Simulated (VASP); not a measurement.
**Run report: Al₃Cu, single-point calculation**

Al₃Cu (defect cell, 4 atoms in the cell), computed with Kohn-Sham DFT of a periodic cell, LDA, VASP PAW LDA potentials, recommended, no spin polarisation (VASP 6.6.1).

The structure derives from an entry of the Crystallography Open Database. It belongs to a series of runs on one base structure; here: grid = ENCUT=300 dk=0.35 cell=2x2x1 ISMEAR=1 SIGMA=0.1 LREAL=Auto EDIFF=1e-06.

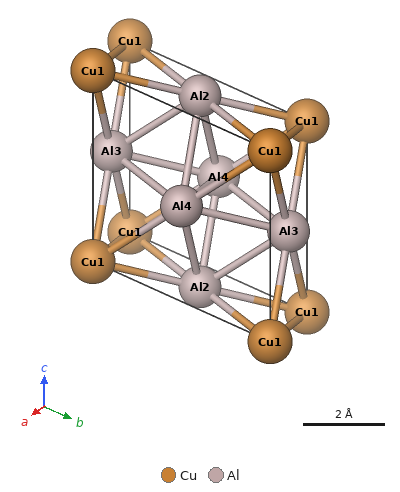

Figure 1. The structure (ball-and-stick view of the reduced cell, seen slightly off an axis; atoms are numbered from 1 in the order of the input). Near neighbours in the crystal (not all of them lie inside the picture): Cu has 10 Al at 2.86 Å and 2 Cu at 2.86 Å; Al has 8 Al at 2.86 Å and 4 Cu at 2.86 Å; Al has 10 Al at 2.86 Å and 2 Cu at 2.86 Å.

### INCAR
```
SYSTEM = Al3Cu
PREC     = Accurate       ! precision mode
ENCUT    = 300            ! plane-wave cutoff, eV
EDIFF    = 1E-6           ! SCF threshold, eV
ISMEAR   = 1              ! smearing method
SIGMA    = 0.1            ! smearing width, eV
LREAL    = Auto         
LASPH    = .TRUE.         ! aspherical terms in the spheres
NELM     = 120            ! most SCF steps
ALGO     = Fast           ! electronic algorithm
ISIF     = 2              ! what is computed and relaxed
LWAVE    = .FALSE.        ! write WAVECAR
LCHARG   = .FALSE.        ! write CHGCAR
NBANDS   = 18             ! bands
```

### KPOINTS
```
regular mesh
0
G
  8 8 8
  0 0 0
```

### POSCAR
```
Al3Cu
1.0
    0.0000000000      4.0496100000      4.0496100000
    4.0496100000      0.0000000000      4.0496100000
    2.0248050000      2.0248050000      0.0000000000
Cu Al
1 3
Direct
    0.0000000000      0.0000000000      0.0000000000
    0.0000000000      0.5000000000      0.0000000000
    0.5000000000      0.0000000000      0.0000000000
    0.5000000000      0.5000000000      0.0000000000
```

Machine: 1 thread of Intel Xeon (Emerald Rapids), 192 GiB of memory available, shared host.

Run as:
```bash
cat potpaw_LDA.64/Cu/POTCAR potpaw_LDA.64/Al/POTCAR > POTCAR
mpirun -np 1 vasp_std > vasp.out
```

### OSZICAR
```
N       E                     dE             d eps       ncg     rms          rms(c)
DAV:   1     0.530557698984E+02    0.53056E+02   -0.57799E+03  3798   0.710E+02
DAV:   2    -0.167325509355E+02   -0.69788E+02   -0.63926E+02  3898   0.160E+02
DAV:   3    -0.192699988650E+02   -0.25374E+01   -0.24555E+01  5256   0.363E+01
DAV:   4    -0.193186339709E+02   -0.48635E-01   -0.48489E-01  5130   0.425E+00
DAV:   5    -0.193199388300E+02   -0.13049E-02   -0.13047E-02  5254   0.768E-01    0.167E+01
RMM:   6    -0.256012163178E+02   -0.62813E+01   -0.65659E+01  4926   0.103E+02    0.164E+01
RMM:   7    -0.177476541910E+02    0.78536E+01   -0.21437E+01  4120   0.636E+01    0.516E+00
RMM:   8    -0.170787742062E+02    0.66888E+00   -0.25183E+00  4070   0.213E+01    0.149E+00
RMM:   9    -0.170299139676E+02    0.48860E-01   -0.43098E-01  4214   0.339E+00    0.354E-01
RMM:  10    -0.170373109381E+02   -0.73970E-02   -0.78906E-02  4784   0.190E+00    0.553E-01
RMM:  11    -0.170299801722E+02    0.73308E-02   -0.10623E-02  4643   0.943E-01    0.214E-01
RMM:  12    -0.170291352884E+02    0.84488E-03   -0.37783E-03  4700   0.701E-01    0.773E-02
RMM:  13    -0.170290847981E+02    0.50490E-04   -0.68612E-04  4922   0.228E-01    0.405E-02
RMM:  14    -0.170290834536E+02    0.13444E-05   -0.33436E-04  5064   0.222E-01    0.353E-02
RMM:  15    -0.170290732035E+02    0.10250E-04   -0.10303E-04  4871   0.123E-01    0.177E-02
RMM:  16    -0.170290732060E+02   -0.25530E-08   -0.41214E-05  5061   0.517E-02    0.352E-03
RMM:  17    -0.170290734264E+02   -0.22035E-06   -0.52069E-06  4034   0.159E-02
   1 F= -.17029073E+02 E0= -.17028619E+02  d E =-.136318E-02
```

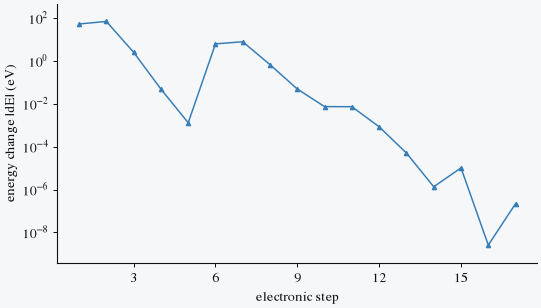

Figure 2. Convergence of the self-consistent field: energy change |dE| against the electronic step. It takes 17 electronic steps. The density is held fixed in the first few steps, and dE rises again when its update begins.

### Parts of OUTCAR
```
SYSTEM = Al3Cu
   PREC = Accurate
   ENCUT = 300
   EDIFF = 1E-6
   ISMEAR = 1
   LREAL = Auto
   LASPH = .TRUE.
   NELM = 120
   ISIF = 2

 Found    105 irreducible k-points:

 Following reciprocal coordinates:
            Coordinates               Weight
  0.000000  0.000000  0.000000      1.000000
  0.125000  0.000000  0.000000      4.000000
  0.250000  0.000000  0.000000      4.000000
  0.375000  0.000000  0.000000      4.000000
  0.500000  0.000000  0.000000      2.000000
  0.125000  0.125000  0.000000      2.000000
   k-points           NKPTS =    105   k-points in BZ     NKDIM =    105   number of bands    NBANDS=     18
   number of dos      NEDOS =    301   number of ions     NIONS =      4
   total plane-waves  NPLWV =  16384
   dimension x,y,z NGX =    32 NGY =   32 NGZ =   16
   dimension x,y,z NGXF=    64 NGYF=   64 NGZF=   32
   ions per type =               1   3
   NGX,Y,Z   is equivalent  to a cutoff of   9.29,  9.29,  9.29 a.u.
   NGXF,Y,Z  is equivalent  to a cutoff of  18.58, 18.58, 18.58 a.u.
 SYSTEM =  Al3Cu
   PREC   = accura    normal or accurate (medium, high low for compatibility)
   ISTART =      0    job   : 0-new  1-cont  2-samecut
   ICHARG =      2    charge: 1-file 2-atom 10-const
   ISPIN  =      1    spin polarized calculation?
   LNONCOLLINEAR =      F non collinear calculations
   LSORBIT =      F    spin-orbit coupling
   LASPH  =      T    aspherical Exc in radial PAW
   ENCUT  =  300.0 eV  22.05 Ry    4.70 a.u.   8.09  8.09  4.04*2*pi/ulx,y,z
   NELM   =    120;   NELMIN=  2; NELMDL= -5     # of ELM steps
   EDIFF  = 0.1E-05   stopping-criterion for ELM
   LREAL  =      T    real-space projection
   EDIFFG = 0.1E-04   stopping-criterion for IOM
   NSW    =      0    number of steps for IOM
   IBRION =     -1    ionic relax: 0-MD 1-quasi-New 2-CG
   NFREE  =      0    steps in history (QN), initial steepest desc. (CG)
   ISIF   =      2    stress and relaxation
   ISYM   =      2    0-nonsym 1-usesym 2-fastsym
   POTIM  = 0.5000    time-step for ionic-motion
   TEBEG  =    0.0;   TEEND  =   0.0 temperature during run
   PSTRESS=    0.0 pullay stress
   NELECT =      20.0000    total number of electrons
   NUPDOWN=      -1.0000    fix difference up-down
   EMIN   =  10.00;   EMAX   =-10.00  energy-range for DOS
   EFERMI =   0.00;   METHOD = LEGACY
   ISMEAR =     1;   SIGMA  =   0.10  broadening in eV -4-tet -1-fermi 0-gaus
   EFERMI_NEDOS =   21; number of points for ismear=-14 and -15
   IALGO  =     68    algorithm
   IMIX   =      4    mixing-type and parameters
     AMIX     =   0.40;   BMIX     =  1.00
     AMIX_MAG =   1.60;   BMIX_MAG =  1.00
  volume/ion in A,a.u.               =      16.60       112.04
  Fermi-wavevector in a.u.,A,eV,Ry     =   1.097333  2.073658 16.383305  1.204139
  Thomas-Fermi vector in A             =   2.233691
   LORBIT       =      0    0 simple, 1 ext, 2 COOP (PROOUT), +10 PAW based schemes
   GGA     = CA    functional components
   LHFCALC =     F    Hartree Fock is set to
   AEXX    =    0.0000 exact exchange contribution
   IVDW    =     0    specifies the selected vdW correction
   LEPSILON=     F    determine dielectric tensor
   LRPA    =     F    only Hartree local field effects (RPA)
 non-spin polarized calculation
 RMM-DIIS sequential band-by-band and
 Methfessel and Paxton  Order N= 1 SIGMA  =   0.10
  energy-cutoff  :      300.00
  volume of cell :       66.41
 maximum number of plane-waves:       806
   NGX = 17   NGY = 17   NGZ =  9

 number of electron      19.9999947 magnetization

 Free energy of the ion-electron system (eV)
  ---------------------------------------------------
  ext. energy  EPLUGINS =         0.00000000
  ---------------------------------------------------
  free energy    TOTEN  =       -17.02907343 eV

  energy without entropy =      -17.02771025  energy(sigma->0) =      -17.02861903

 E-fermi :   7.0325     XC(G=0): -10.5547     alpha+bet :-13.4117

 val. band max:        7.0225908194   @ k =   0.2500   0.1250   0.2500
 cond. band min:       7.0327546474   @ k =   0.2500   0.1250   0.3750
 fundamental gap:      0.0101638280
 Fermi energy:         7.0324647621

 k-point     1 :       0.0000    0.0000    0.0000
  band No.  band energies     occupation
      1      -3.4628      2.00000
      2       2.0435      2.00000
      3       2.8116      2.00000
      4       2.8137      2.00000
      5       3.3073      2.00000
      6       3.4540      2.00000
      7       4.1095      2.00000
      8       4.1415      2.00000
      9       4.6678      2.00000
     10       5.0545      2.00000
     11       5.1015      2.00000
     12       7.1108      0.02858
     13      13.1806      0.00000
     14      13.4071      0.00000
     15      13.7404      0.00000
     16      16.8499      0.00000
     17      18.3894      0.00000
     18      18.7619      0.00000

 k-point     2 :       0.1250    0.0000    0.0000
  band No.  band energies     occupation
      1      -3.3591      2.00000
      2       1.3642      2.00000
      3       2.5228      2.00000
      4       3.0657      2.00000
      5       3.3791      2.00000
      6       3.4697      2.00000
      7       4.1082      2.00000
      8       4.1397      2.00000
      9       4.5992      2.00000
     10       5.1867      2.00000
     11       5.6994      2.00000
     12       7.6510     -0.00000
     13      12.0065      0.00000
     14      13.2774      0.00000
     15      14.6375      0.00000
     16      17.1785      0.00000
     17      17.5837      0.00000
     18      17.7147      0.00000

 k-point     3 :       0.2500    0.0000    0.0000
  band No.  band energies     occupation
      1      -3.0512      2.00000
      2       0.2464      2.00000
      3       2.3516      2.00000
      4       2.9554      2.00000
      5       3.3528      2.00000
      6       3.7282      2.00000
      7       4.1066      2.00000
      8       4.1384      2.00000
      9       4.2839      2.00000
     10       5.6172      2.00000
     11       7.2549     -0.00724
     12       8.8734     -0.00000
     13      10.3887      0.00000
     14      13.5631      0.00000
     15      15.1230      0.00000
     16      15.2491      0.00000
     17      16.5665      0.00000
     18      17.1344      0.00000

 k-point     4 :       0.3750    0.0000    0.0000
  band No.  band energies     occupation
      1      -2.5571      2.00000
      2      -0.7908      2.00000
      3       2.2708      2.00000
      4       2.8270      2.00000
      5       3.3159      2.00000
      6       3.6116      2.00000
      7       4.1043      2.00000
      8       4.1374      2.00000
      9       4.3661      2.00000
     10       6.3480      2.00000
     11       8.8806     -0.00000
     12       9.0969      0.00000
     13      10.4773      0.00000
     14      13.1328      0.00000
     15      14.0143      0.00000
     16      14.5953      0.00000
     17      15.6444      0.00000
     18      15.7673      0.00000

 k-point     5 :       0.5000    0.0000    0.0000
  band No.  band energies     occupation
      1      -2.0993      2.00000
      2      -1.4354      2.00000
      3       2.2595      2.00000
      4       2.7518      2.00000
      5       3.2933      2.00000
      6       3.5583      2.00000
      7       4.1037      2.00000
      8       4.1372      2.00000
      9       4.4157      2.00000
     10       7.1288     -0.04175
     11       7.8606     -0.00000
     12      10.7964      0.00000
     13      11.3495      0.00000
     14      12.0554      0.00000
     15      12.8184      0.00000
     16      14.4133      0.00000
     17      15.0855      0.00000
     18      15.9594      0.00000

 k-point     6 :       0.1250    0.1250    0.0000
  band No.  band energies     occupation
      1      -3.3238      2.00000
      2       1.8117      2.00000
      3       1.8714      2.00000
      4       3.0736      2.00000
      5       3.4859      2.00000
      6       3.5830      2.00000
      7       4.1076      2.00000
      8       4.1398      2.00000
      9       4.2106      2.00000
     10       5.0515      2.00000
     11       5.4995      2.00000
     12       8.5377     -0.00000
     13      13.3106      0.00000
     14      13.5507      0.00000
     15      13.8285      0.00000
     16      16.7124      0.00000
     17      16.8384      0.00000
     18      17.7463      0.00000

 [... further k-points ...]

------------------------ aborting loop because EDIFF is reached ----------------------------------------

  FORCE on cell =-STRESS in cart. coord.  units (eV):
  Direction    XX          YY          ZZ          XY          YZ          ZX
  --------------------------------------------------------------------------------------
  -------------------------------------------------------------------------------------
  Total       -4.8676174     -4.8676174     -4.7681287      0.0579346      0.0000000     -0.0000000
  in kB     -117.4322595   -117.4322595   -115.0320738      1.3976831      0.0000000     -0.0000000
  external PRESSURE =    -116.6321976 kB  Pullay stress =       0.0000000 kB

 VOLUME and BASIS-vectors are now :
 -----------------------------------------------------------------------------
  energy-cutoff  :      300.00
  volume of cell :       66.41
      direct lattice vectors                 reciprocal lattice vectors
     0.000000000  4.049610000  4.049610000    -0.123468680  0.123468680  0.123468680
     4.049610000  0.000000000  4.049610000     0.123468680 -0.123468680  0.123468680
     2.024805000  2.024805000  0.000000000     0.246937359  0.246937359 -0.246937359

 POSITION                                       TOTAL-FORCE (eV/Angst)
 -----------------------------------------------------------------------------------
      0.00000      0.00000      0.00000        -0.000000     -0.000000      0.000000
      2.02481      0.00000      2.02481        -0.000000     -0.000000     -0.000000
      0.00000      2.02481      2.02481        -0.000000     -0.000000     -0.000000
      2.02481      2.02481      4.04961         0.000000      0.000000      0.000000
 -----------------------------------------------------------------------------------
    total drift:                                0.000000     -0.000000      0.000000

  FREE ENERGIE OF THE ION-ELECTRON SYSTEM (eV)
  ---------------------------------------------------
  free  energy   TOTEN  =       -17.0290734264 eV

  energy  without entropy=      -17.0277102478  energy(sigma->0) =      -17.02861903
```

### CONTCAR
```
Al3Cu
   1.00000000000000
     0.0000000000000000    4.0496100000000004    4.0496100000000004
     4.0496100000000004    0.0000000000000000    4.0496100000000004
     2.0248050000000002    2.0248050000000002    0.0000000000000000
  Cu              Al
     1     3
Direct
     0.0000000000000000    0.0000000000000000    0.0000000000000000
     0.0000000000000000    0.5000000000000000    0.0000000000000000
     0.5000000000000000    0.0000000000000000    0.0000000000000000
     0.5000000000000000    0.5000000000000000    0.0000000000000000

  0.00000000E+00  0.00000000E+00  0.00000000E+00
  0.00000000E+00  0.00000000E+00  0.00000000E+00
  0.00000000E+00  0.00000000E+00  0.00000000E+00
  0.00000000E+00  0.00000000E+00  0.00000000E+00
```

### Key numbers

| quantity | value |
| --- | --- |
| outcome | converged |
| electrons treated | 20 |
| free energy | −17.0291 eV |
| Fermi energy | 7.032 eV |
| gap on the k-point mesh | none (metallic) |
| pressure | −11.66 GPa |
| largest force (length of the vector) | under 0.001 eV/Å |
| wall time | 43 s |
| peak memory | 0.15 GiB |

### Remarks

Settings chosen away from the usual ones: grid = ENCUT=300 dk=0.35 cell=2x2x1 ISMEAR=1 SIGMA=0.1 LREAL=Auto EDIFF=1e-06. The settings depart from the standard set-up of this series, which can bear on the numbers.
